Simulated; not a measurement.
# Lattice vibrations of ZrOs along high-symmetry lines

ZrOs, cubic, space group Pm3̄m (No. 221), with a = 3.247 Å. The plot shows phonons computed with PBEsol from force constants that density-functional perturbation theory gave on 4 × 4 × 4 wavevectors (a plane-wave cutoff of 420 eV and 16 × 16 × 16 k-points), at the computed lattice constants.

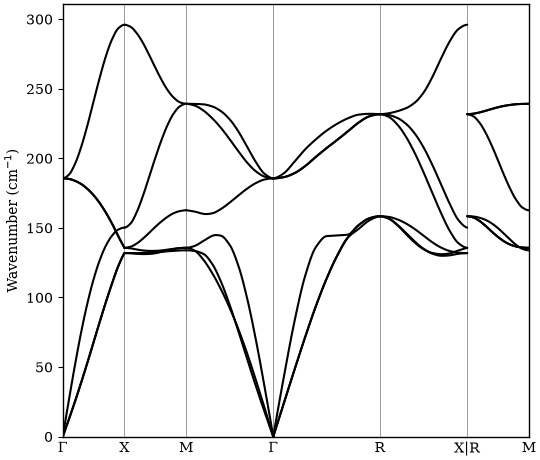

## Questions

1. Which of the acoustic branches coincide along a line from Γ?
2. How many atoms does the primitive cell hold, judging by the number of branches?
3. What is the highest frequency on the path, in cm⁻¹ and in meV?
4. What do the slopes of the acoustic branches at Γ tell?

## Answers

1. Along Γ–X, for example, the two lowest branches coincide: they are the transverse acoustic pair, which reaches 132 cm⁻¹ at X.
2. Two: there are 6 branches, three for each atom.
3. 296 cm⁻¹, which is 36.7 meV.
4. The slopes of the acoustic branches next to Γ give speeds of sound towards X of 2.5 km/s for the two transverse waves and 5.2 km/s for the longitudinal one.

Run time: 16 min on 4 threads of Arm Neoverse N1, shared host (DFPT phonons, PBEsol, ZrOs, 2 atoms, k-mesh 16×16×16, cutoff 420 eV, q-mesh 4×4×4).
